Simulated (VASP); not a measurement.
# Band structure of ZrSe₂ by r²SCAN and TB-mBJ

ZrSe₂, trigonal, space group P3̄m1 (No. 164), with a = 3.810 Å and c = 6.370 Å. The same cell and path were run with r²SCAN and TB-mBJ in VASP. Each set has its zero at its own valence-band top.

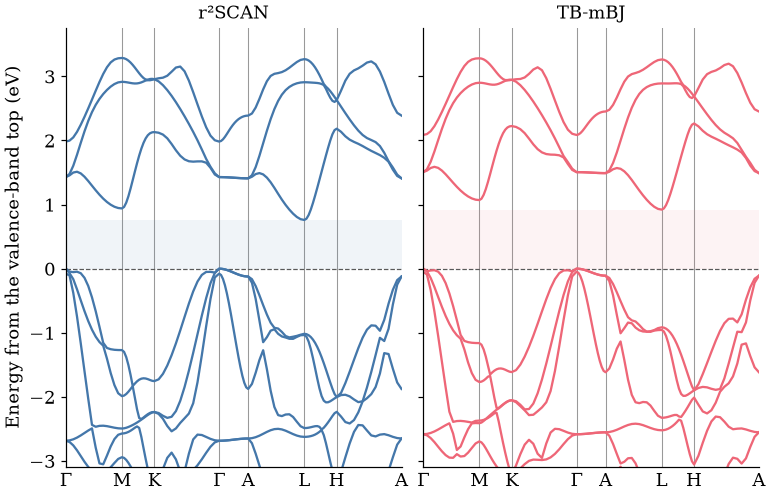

| functional | gap on the path (eV) | smallest vertical gap (eV) | valence top | conduction bottom |
| --- | --- | --- | --- | --- |
| r²SCAN | 0.76 | 1.43 | Γ | L |
| TB-mBJ | 0.92 | 1.51 | Γ | L |

TB-mBJ gives the widest gap on this path, 0.92 eV, and r²SCAN the narrowest, 0.76 eV: 0.16 eV apart. Both band edges stay at the same points. The run leaves out spin–orbit coupling, which splits some of these bands by up to a few tenths of an eV.

Unless a measurement is named, the values are calculated.

Wall times of the underlying runs (VASP, SCF and bands, ZrSe2, 3 atoms, k-mesh 8×8×4, cutoff 400 eV), all on 2 MPI ranks of AMD EPYC 7R43 (Zen 3), shared host:

| level | wall time |
| --- | --- |
| r2SCAN | 4.8 min |
| TB-mBJ | 4.4 min |
